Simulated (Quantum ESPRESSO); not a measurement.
# MnAu4: which magnetic order is lowest

Does MnAu4 prefer parallel or opposed moments?

Main program and level: Quantum ESPRESSO 7.5; PBEsol; plane waves with GBRV 1.5 PBEsol potentials, no spin-orbit coupling.

### Step 1. Set-up

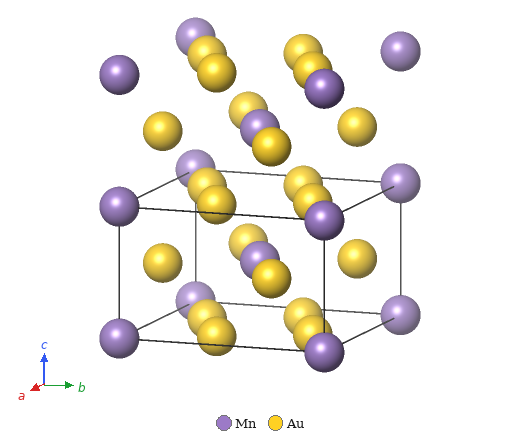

The starting structure, seen slightly off an axis (manganese light purple, gold yellow). 1×1×2 cells are drawn. This picture shows the conventional cell, with its axes. Some periodic images of atoms are drawn too.

The cell comes from Materials Project 2023-11-01, a database of computed structures, and need not be the stable phase.

### Step 2. Run 1, typed as ferro +

The signs are those of the starting moments on the seeded atoms, the atoms that are given a moment.

Input file pw.in:

```
&CONTROL
  calculation = 'scf'
  prefix = 'pwscf'
  outdir = './tmp'
  pseudo_dir = './pseudo'
  disk_io = 'nowf'
/
&SYSTEM
  ibrav = 0
  celldm(1) = 8
  nat = 5
  ntyp = 2
  ecutwfc = 40
  ecutrho = 280
  nbnd = 41
  occupations = 'smearing'
  smearing = 'fd'
  degauss = 0.00734986
  nspin = 2
  starting_magnetization(1) = 0.2333
  starting_magnetization(2) = 0
/
&ELECTRONS
  conv_thr = 1d-08
  electron_maxstep = 150
  mixing_beta = 0.3
/
ATOMIC_SPECIES
Mn     54.9380 mn_pbesol_v1.5.uspp.F.UPF
Au    196.9666 au_pbesol_v1.uspp.F.UPF
CELL_PARAMETERS alat
  -0.7713098232084    0.7713098232084    0.4726816080395
   0.7713098232084   -0.7713098232084    0.4726816080395
   0.7713098232084    0.7713098232084   -0.4726816080395
ATOMIC_POSITIONS crystal
Mn      0.0000000000    0.0000000000    0.0000000000
Au      0.6015449600    0.7953882600    0.3969332300
Au      0.7953882600    0.3984550400    0.1938433000
Au      0.2046117400    0.6015449600    0.8061567000
Au      0.3984550400    0.2046117400    0.6030667700
K_POINTS automatic
14 14 14 0 0 0
```

Launch:

```
$ OMP_NUM_THREADS=1 mpirun -n 4 pw.x -nk 4 -in pw.in > pw.out
```

Log:

```text
Program PWSCF v.7.5 starts

     Message from routine setup:
     using ibrav=0 with symmetry is DISCOURAGED, use correct ibrav instead

     K-points division:     npool     =       4
     Subspace diagonalization in iterative solution of the eigenvalue problem:

     G-vector sticks info
     --------------------
     sticks:   dense  smooth     PW     G-vecs:    dense   smooth      PW
     Sum        1479     841    289                45561    19659    4013

     Using Slab Decomposition

     bravais-lattice index     =            0
     lattice parameter (alat)  =       8.0000  a.u.
     unit-cell volume          =     575.9123 (a.u.)^3
     number of atoms/cell      =            5
     number of atomic types    =            2
     number of electrons       =        59.00
     number of Kohn-Sham states=           41
     kinetic-energy cutoff     =      40.0000  Ry
     charge density cutoff     =     280.0000  Ry
     scf convergence threshold =      1.0E-08
     mixing beta               =       0.3000
     number of iterations used =            8  plain     mixing
     Exchange-correlation= SLA  PW   PSX  PSC
                           (   1   4  10   8   0   0   0)

     celldm(1)=   8.000000  celldm(2)=   0.000000  celldm(3)=   0.000000
     celldm(4)=   0.000000  celldm(5)=   0.000000  celldm(6)=   0.000000

     crystal axes: (cart. coord. in units of alat)
               a(1) = (  -0.771310   0.771310   0.472682 )
               a(2) = (   0.771310  -0.771310   0.472682 )
               a(3) = (   0.771310   0.771310  -0.472682 )

     reciprocal axes: (cart. coord. in units 2 pi/alat)
               b(1) = (  0.000000  0.648248  1.057794 )
               b(2) = (  0.648248  0.000000  1.057794 )
               b(3) = (  0.648248  0.648248  0.000000 )

     PseudoPot. # 1 for Mn read from file:
     mn_pbesol_v1.5.uspp.F.UPF
     Pseudo is Ultrasoft + core correction, Zval = 15.0
     Generated by new atomic code, or converted to UPF format
     Using radial grid of  859 points,  6 beta functions with:
                l(1) =   0
                l(2) =   0
                l(3) =   1
                l(4) =   1
                l(5) =   2
                l(6) =   2
     Q(r) pseudized with  8 coefficients,  rinner =    0.950   0.950   0.950
                                                       0.950   0.950

     PseudoPot. # 2 for Au read from file:
     au_pbesol_v1.uspp.F.UPF
     Pseudo is Ultrasoft + core correction, Zval = 11.0
     Generated by new atomic code, or converted to UPF format
     Using radial grid of  985 points,  7 beta functions with:
                l(1) =   0
                l(2) =   0
                l(3) =   1
                l(4) =   1
                l(5) =   2
                l(6) =   2
                l(7) =   3
     Q(r) pseudized with  6 coefficients,  rinner =    1.900   1.900   1.900
                                                       1.900   1.900   1.900
                                                       1.900

     atomic species   valence    mass     pseudopotential
     Mn               15.00    54.93800     Mn( 1.00)
     Au               11.00   196.96660     Au( 1.00)

     Starting magnetic structure
     atomic species   magnetization
     Mn              0.233
     Au              0.000

      8 Sym. Ops., with inversion, found

   Cartesian axes

     site n.     atom                  positions (alat units)
         1        Mn     tau(   1) = (   0.0000000   0.0000000   0.0000000  )
         2        Au     tau(   2) = (   0.4556717   0.1566453   0.4726816  )
         3        Au     tau(   3) = (  -0.1566453   0.4556717   0.4726816  )
         4        Au     tau(   4) = (   0.9279551   0.3156381   0.0000000  )
         5        Au     tau(   5) = (   0.3156381   0.6146646   0.0000000  )

     number of k points=   376  Fermi-Dirac smearing, width (Ry)=  0.0073

     Number of k-points >= 100: set verbosity='high' to print them.

     Dense  grid:    45561 G-vectors     FFT dimensions: (  54,  54,  54)

     Smooth grid:    19659 G-vectors     FFT dimensions: (  40,  40,  40)

     Check: negative core charge=   -0.000009
     Generating pointlists ...
     new r_m :   0.2784 (alat units)  2.2274 (a.u.) for type    1
     new r_m :   0.2776 (alat units)  2.2206 (a.u.) for type    2

     Initial potential from superposition of free atoms

     starting charge      58.4995, renormalised to      59.0000
     Starting wfcs are   49 randomized atomic wfcs

     Self-consistent Calculation

     iteration #  1     ecut=    40.00 Ry     beta= 0.30
     Davidson diagonalization with overlap
     ethr =  1.00E-02,  avg # of iterations =  3.3

     total energy              =    -669.36870268 Ry
     estimated scf accuracy    <       2.22452471 Ry

     total magnetization       =     3.28 Bohr mag/cell
     absolute magnetization    =     3.44 Bohr mag/cell

     iteration #  2     ecut=    40.00 Ry     beta= 0.30
     Davidson diagonalization with overlap
     ethr =  3.77E-03,  avg # of iterations =  2.0

     total energy              =    -669.26997766 Ry
     estimated scf accuracy    <       8.93813076 Ry

     total magnetization       =     1.61 Bohr mag/cell
     absolute magnetization    =     1.64 Bohr mag/cell

     iteration #  3     ecut=    40.00 Ry     beta= 0.30
     Davidson diagonalization with overlap
     ethr =  3.77E-03,  avg # of iterations =  2.0

     total energy              =    -670.08151870 Ry
     estimated scf accuracy    <       0.04203320 Ry

     total magnetization       =     3.87 Bohr mag/cell
     absolute magnetization    =     4.08 Bohr mag/cell

     [... further iterations left out ...]

     iteration # 13     ecut=    40.00 Ry     beta= 0.30
     Davidson diagonalization with overlap
     ethr =  8.66E-11,  avg # of iterations =  4.8

     negative rho (up, down):  0.000E+00 2.245E-04

     total energy              =    -670.09956382 Ry
     estimated scf accuracy    <       0.00000009 Ry

     total magnetization       =     4.15 Bohr mag/cell
     absolute magnetization    =     4.49 Bohr mag/cell

     iteration # 14     ecut=    40.00 Ry     beta= 0.30
     Davidson diagonalization with overlap
     ethr =  8.66E-11,  avg # of iterations =  2.0

     negative rho (up, down):  0.000E+00 2.242E-04

     total energy              =    -670.09956383 Ry
     estimated scf accuracy    <       0.00000005 Ry

     total magnetization       =     4.15 Bohr mag/cell
     absolute magnetization    =     4.49 Bohr mag/cell

     iteration # 15     ecut=    40.00 Ry     beta= 0.30
     Davidson diagonalization with overlap
     ethr =  8.50E-11,  avg # of iterations =  2.0

     negative rho (up, down):  0.000E+00 2.242E-04

     total energy              =    -670.09956384 Ry
     estimated scf accuracy    <       0.00000002 Ry

     total magnetization       =     4.15 Bohr mag/cell
     absolute magnetization    =     4.49 Bohr mag/cell

     iteration # 16     ecut=    40.00 Ry     beta= 0.30
     Davidson diagonalization with overlap
     ethr =  2.64E-11,  avg # of iterations =  1.6

     negative rho (up, down):  0.000E+00 2.242E-04

     Magnetic moment per site  (integrated on atomic sphere of radius R)
     atom   1 (R=0.278)  charge= 13.6692  magn=  4.0169
     atom   2 (R=0.278)  charge=  9.2720  magn=  0.0244
     atom   3 (R=0.278)  charge=  9.2720  magn=  0.0244
     atom   4 (R=0.278)  charge=  9.2720  magn=  0.0244
     atom   5 (R=0.278)  charge=  9.2720  magn=  0.0244

     End of self-consistent calculation

     Number of k-points >= 100: set verbosity='high' to print the bands.

     the Fermi energy is    14.8164 ev

!    total energy              =    -670.09956385 Ry
     estimated scf accuracy    <          6.0E-10 Ry
     smearing contrib. (-TS)   =      -0.00387096 Ry
     internal energy E=F+TS    =    -670.09569289 Ry

     The total energy is F=E-TS. E is the sum of the following terms:
     one-electron contribution =     -79.61562650 Ry
     hartree contribution      =     100.07158564 Ry
     xc contribution           =    -274.19487485 Ry
     ewald contribution        =    -416.35677718 Ry

     total magnetization       =     4.15 Bohr mag/cell
     absolute magnetization    =     4.49 Bohr mag/cell

     convergence has been achieved in  16 iterations

=------------------------------------------------------------------------------=
   JOB DONE.
=------------------------------------------------------------------------------=
```

Run time: 10 min. Hardware: 4 MPI ranks of Intel Xeon at 2.70GHz, shared host; peak memory 1.9 GiB; 40 min of CPU time.

Spin moment in the atom's sphere by atom:

| atom | spin moment in the atom's sphere (μB) |
| --- | --- |
| Mn1 | 4.02 |
| Au2 | 0.02 |
| Au3 | 0.02 |
| Au4 | 0.02 |
| Au5 | 0.02 |

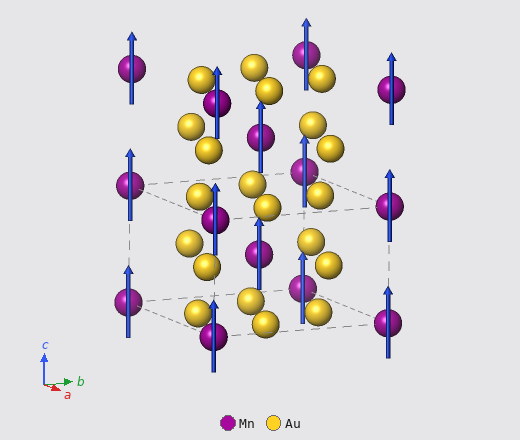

Spin moment in the atom's sphere as arrows, the longest 4.02 μB. Up and down stand for the sign. Arrows give size and sign along the axis of quantisation, drawn up and down the page. 1×1×2 conventional cells are drawn. Some periodic images of atoms are drawn too.

Numbers from this step:

- smearing term TS: 0.05267 eV
- magnetization: 4.149 μB
- absolute magnetization: 4.485 μB
- final state: ferromagnetic

### Step 3. Run 2, typed as antiferro q=(1/2,1/2,1/2) +−

This order needs a doubled cell of 10 atoms. The wavevector q is in fractions of the reciprocal vectors of the crystal's primitive cell, as the cells of these inputs are built from it; moments change sign between cells as cos(2π q·R).

Input file pw.in:

```
&CONTROL
  calculation = 'scf'
  prefix = 'pwscf'
  outdir = './tmp'
  pseudo_dir = './pseudo'
  disk_io = 'nowf'
/
&SYSTEM
  ibrav = 0
  celldm(1) = 8
  nat = 10
  ntyp = 3
  ecutwfc = 40
  ecutrho = 280
  nbnd = 74
  occupations = 'smearing'
  smearing = 'fd'
  degauss = 0.00734986
  nspin = 2
  starting_magnetization(1) = 0.2333
  starting_magnetization(2) = -0.2333
  starting_magnetization(3) = 0
/
&ELECTRONS
  conv_thr = 2d-08
  electron_maxstep = 150
  mixing_beta = 0.3
/
ATOMIC_SPECIES
Mn1    54.9380 mn_pbesol_v1.5.uspp.F.UPF
Mn2    54.9380 mn_pbesol_v1.5.uspp.F.UPF
Au    196.9666 au_pbesol_v1.uspp.F.UPF
CELL_PARAMETERS alat
  -1.5426196464168    1.5426196464168    0.9453632160790
   0.0000000000000    0.0000000000000    0.9453632160790
   0.0000000000000    1.5426196464168    0.0000000000000
ATOMIC_POSITIONS crystal
Mn1     0.0000000000    0.0000000000    0.0000000000
Mn2     0.5000000000    0.0000000000    0.0000000000
Au      0.7046117350    0.7953882600    0.3969332300
Au      0.2046117350    0.7953882600    0.3969332300
Au      0.1015449600    0.3984550400    0.1938433000
Au      0.6015449600    0.3984550400    0.1938433000
Au      0.3984550400    0.6015449600    0.8061567000
Au      0.8984550400    0.6015449600    0.8061567000
Au      0.7953882650    0.2046117400    0.6030667700
Au      0.2953882650    0.2046117400    0.6030667700
K_POINTS automatic
7 14 14 0 0 0
```

Log:

```text
[banner, memory and clock lines left out]
Program PWSCF v.7.5 starts

     Message from routine setup:
     using ibrav=0 with symmetry is DISCOURAGED, use correct ibrav instead

     bravais-lattice index     =            0
     lattice parameter (alat)  =       8.0000  a.u.
     unit-cell volume          =    1151.8247 (a.u.)^3
     number of atoms/cell      =           10
     number of atomic types    =            3
     number of electrons       =       118.00
     number of Kohn-Sham states=           74
     kinetic-energy cutoff     =      40.0000  Ry
     charge density cutoff     =     280.0000  Ry
     scf convergence threshold =      2.0E-08
     mixing beta               =       0.3000
     number of iterations used =            8  plain     mixing
     Exchange-correlation= SLA  PW   PSX  PSC
                           (   1   4  10   8   0   0   0)

     celldm(1)=   8.000000  celldm(2)=   0.000000  celldm(3)=   0.000000
     celldm(4)=   0.000000  celldm(5)=   0.000000  celldm(6)=   0.000000

     crystal axes: (cart. coord. in units of alat)
               a(1) = (  -1.542620   1.542620   0.945363 )
               a(2) = (   0.000000   0.000000   0.945363 )
               a(3) = (   0.000000   1.542620   0.000000 )

     reciprocal axes: (cart. coord. in units 2 pi/alat)
               b(1) = ( -0.648248  0.000000  0.000000 )
               b(2) = (  0.648248 -0.000000  1.057794 )
               b(3) = (  0.648248  0.648248 -0.000000 )

     PseudoPot. # 1 for Mn read from file:
     mn_pbesol_v1.5.uspp.F.UPF
     Pseudo is Ultrasoft + core correction, Zval = 15.0

     PseudoPot. # 2 for Mn read from file:
     mn_pbesol_v1.5.uspp.F.UPF
     Pseudo is Ultrasoft + core correction, Zval = 15.0

     PseudoPot. # 3 for Au read from file:
     au_pbesol_v1.uspp.F.UPF
     Pseudo is Ultrasoft + core correction, Zval = 11.0

     atomic species   valence    mass     pseudopotential
     Mn1              15.00    54.93800     Mn( 1.00)
     Mn2              15.00    54.93800     Mn( 1.00)
     Au               11.00   196.96660     Au( 1.00)

     Starting magnetic structure
     atomic species   magnetization
     Mn1             0.233
     Mn2            -0.233
     Au              0.000

      8 Sym. Ops., with inversion, found

   Cartesian axes

     site n.     atom                  positions (alat units)
         1        Mn1    tau(   1) = (   0.0000000   0.0000000   0.0000000  )
         2        Mn2    tau(   2) = (  -0.7713098   0.7713098   0.4726816  )
         3        Au     tau(   3) = (  -1.0869479   1.6992649   1.4180448  )
         4        Au     tau(   4) = (  -0.3156381   0.9279551   0.9453632  )
         5        Au     tau(   5) = (  -0.1566453   0.4556717   0.4726816  )
         6        Au     tau(   6) = (  -0.9279551   1.2269816   0.9453632  )
         7        Au     tau(   7) = (  -0.6146646   1.8582577   0.9453632  )
         8        Au     tau(   8) = (  -1.3859744   2.6295676   1.4180448  )
         9        Au     tau(   9) = (  -1.2269816   2.1572842   0.9453632  )
        10        Au     tau(  10) = (  -0.4556717   1.3859744   0.4726816  )

     number of k points=   204  Fermi-Dirac smearing, width (Ry)=  0.0073

     Number of k-points >= 100: set verbosity='high' to print them.

     Dense  grid:    91109 G-vectors     FFT dimensions: ( 108,  45,  72)

     Smooth grid:    39403 G-vectors     FFT dimensions: (  80,  32,  50)

     Check: negative core charge=   -0.000009
     Generating pointlists ...
     new r_m :   0.2784 (alat units)  2.2274 (a.u.) for type    1
     new r_m :   0.2784 (alat units)  2.2274 (a.u.) for type    2
     new r_m :   0.2776 (alat units)  2.2206 (a.u.) for type    3

     Initial potential from superposition of free atoms

     starting charge     116.9990, renormalised to     118.0000
     Starting wfcs are   98 randomized atomic wfcs

     Self-consistent Calculation

     iteration #  1     ecut=    40.00 Ry     beta= 0.30
     Davidson diagonalization with overlap
     ethr =  1.00E-02,  avg # of iterations =  2.1

     total energy              =   -1338.64790072 Ry
     estimated scf accuracy    <       4.55685260 Ry

     total magnetization       =    -0.00 Bohr mag/cell
     absolute magnetization    =     6.51 Bohr mag/cell

     iteration #  2     ecut=    40.00 Ry     beta= 0.30
     Davidson diagonalization with overlap
     ethr =  3.86E-03,  avg # of iterations =  3.2

     total energy              =   -1338.50039294 Ry
     estimated scf accuracy    <      19.10709650 Ry

     total magnetization       =    -0.01 Bohr mag/cell
     absolute magnetization    =     2.91 Bohr mag/cell

     [... further iterations left out ...]

     iteration # 13     ecut=    40.00 Ry     beta= 0.30
     Davidson diagonalization with overlap
     ethr =  1.98E-09,  avg # of iterations =  2.0

     negative rho (up, down):  2.184E-04 2.184E-04

     total energy              =   -1340.18611278 Ry
     estimated scf accuracy    <       0.00000064 Ry

     total magnetization       =    -0.00 Bohr mag/cell
     absolute magnetization    =     8.95 Bohr mag/cell

     iteration # 14     ecut=    40.00 Ry     beta= 0.30
     Davidson diagonalization with overlap
     ethr =  5.44E-10,  avg # of iterations =  2.0

     negative rho (up, down):  2.182E-04 2.181E-04

     Magnetic moment per site  (integrated on atomic sphere of radius R)
     atom   1 (R=0.278)  charge= 13.6611  magn=  4.0732
     atom   2 (R=0.278)  charge= 13.6611  magn= -4.0733
     atom   3 (R=0.278)  charge=  9.2744  magn=  0.0174
     atom   4 (R=0.278)  charge=  9.2744  magn= -0.0174
     atom   5 (R=0.278)  charge=  9.2745  magn=  0.0174
     atom   6 (R=0.278)  charge=  9.2745  magn= -0.0174
     atom   7 (R=0.278)  charge=  9.2745  magn= -0.0174
     atom   8 (R=0.278)  charge=  9.2745  magn=  0.0174
     atom   9 (R=0.278)  charge=  9.2744  magn= -0.0174
     atom  10 (R=0.278)  charge=  9.2744  magn=  0.0174

     End of self-consistent calculation

     Number of k-points >= 100: set verbosity='high' to print the bands.

     the Fermi energy is    14.8830 ev

!    total energy              =   -1340.18611291 Ry
     estimated scf accuracy    <       0.00000001 Ry
     smearing contrib. (-TS)   =      -0.00887230 Ry
     internal energy E=F+TS    =   -1340.17724061 Ry

     The total energy is F=E-TS. E is the sum of the following terms:
     one-electron contribution =    -159.15836828 Ry
     hartree contribution      =     200.10906476 Ry
     xc contribution           =    -548.41438272 Ry
     ewald contribution        =    -832.71355436 Ry

     total magnetization       =    -0.00 Bohr mag/cell
     absolute magnetization    =     8.95 Bohr mag/cell

     convergence has been achieved in  14 iterations
```

Run time: 21 min. Hardware: 4 MPI ranks; peak memory 3.3 GiB; 85 min of CPU time.

Spin moment in the atom's sphere by atom:

| atom | spin moment in the atom's sphere (μB) |
| --- | --- |
| Mn1 | 4.07 |
| Mn2 | -4.07 |
| Au3 | 0.02 |
| Au4 | -0.02 |
| Au5 | 0.02 |
| Au6 | -0.02 |
| Au7 | -0.02 |
| Au8 | 0.02 |
| Au9 | -0.02 |
| Au10 | 0.02 |

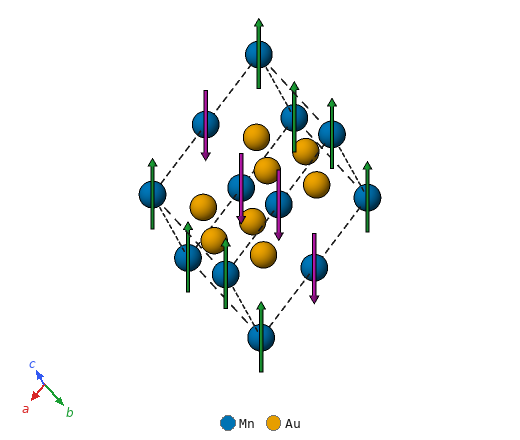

Spin moment in the atom's sphere as arrows, the longest 4.07 μB. Up and down stand for the sign. Arrows give size and sign along the axis of quantisation, drawn up and down the page. The two directions have two colours. Some periodic images of atoms are drawn too.

Numbers from this step:

- smearing term TS: 0.1207 eV
- magnetization: 0 μB
- absolute magnetization: 8.954 μB
- final state: antiferromagnetic

### Step 4. The states side by side

An order is kept where moments of 0.15 μB or more survive with the typed signs; meshes match where a doubled cell samples the same k points as the first cell.

Orders:

| start | final state | typed order kept | energy over the lowest (meV a seeded atom) | largest site moment (μB) | net moment (μB a cell of the first run) | mesh matched | CPU time (s) |
| --- | --- | --- | --- | --- | --- | --- | --- |
| ferro + | ferromagnetic | yes | 0 | 4.017 | 4.149 | yes | 2398 |
| antiferro q=(1/2,1/2,1/2) +- | antiferromagnetic | yes | 88.54 | 4.073 | 0 | yes | 5120 |

### Step 5. Results

```
lowest state found      : ferromagnetic (from ferro +)
largest site moment     : 4.02 μB
next state with moments : antiferromagnetic, 88.5 meV a seeded atom higher
```

**Reading.** This is the lowest of 2 collinear or spinless starts, no proof of the ground state. Energies are free energies at an electronic temperature of 1160 K, which lowers moments and differences where the moments are itinerant.

[Logs and program files are shortened in this print: banners, set-up blocks, solver, clock and traceback lines can be left out without a mark of their own.]

[Logs are printed without paths, hosts, clocks, repeated set-up lines and the standing remarks that a program may print on its own settings, such as how far it seeks lower states.]

[Hosts, paths, dates, database ids (printed as entryN), source tags and the programs' standing remarks are cut or masked in the printed files.]

[Where a cell is said to come from a database of computed structures, the database is the Materials Project.]
